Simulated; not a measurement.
# NiO: electron bands by spin

NiO (space group Fm3̄m, No. 225); a = 4.172 Å. Calculated with the PBE+U functional (a plane-wave cutoff of 420 eV and 12 × 12 × 12 k-points). The cell of 2 atoms carries a moment of 2.00 μB. Zero is the Fermi level, the same for both spins.

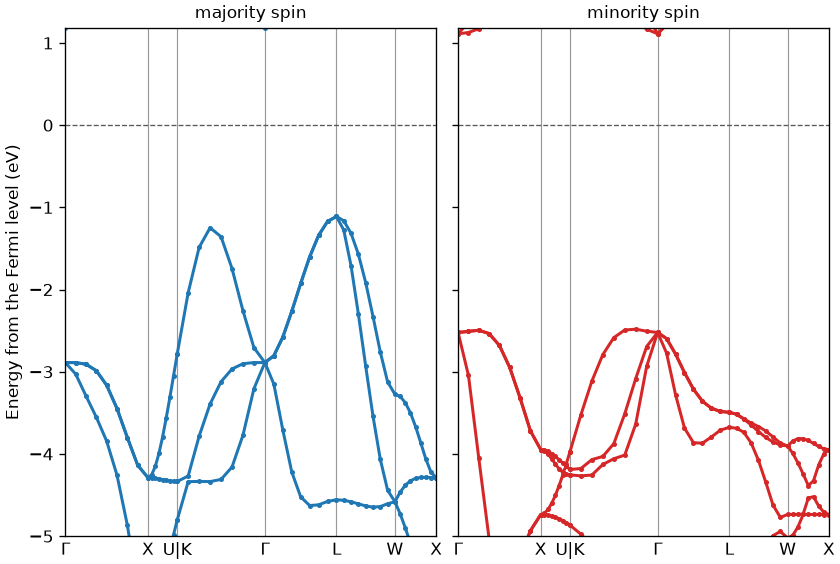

The majority spin has a gap of 2.29 eV at the Fermi level on these lines, from −1.11 to 1.18 eV. The minority spin has a gap of 3.59 eV at the Fermi level on these lines, from −2.48 to 1.11 eV. The bands are those of this one magnetic state; whether another order of the moments lies lower isn't tested here.

Run times and hardware (PBE+U, spin-polarised, NiO, 2 atoms, k-mesh 12×12×12, cutoff 420 eV), all on 4 threads of Arm Neoverse V1, shared host:

| run | dense mesh | wall time |
| --- | --- | --- |
| SCF | – | 4.2 s |
| SCF, dense-mesh levels and bands, from a saved state | 24×24×24 | 6.9 s |
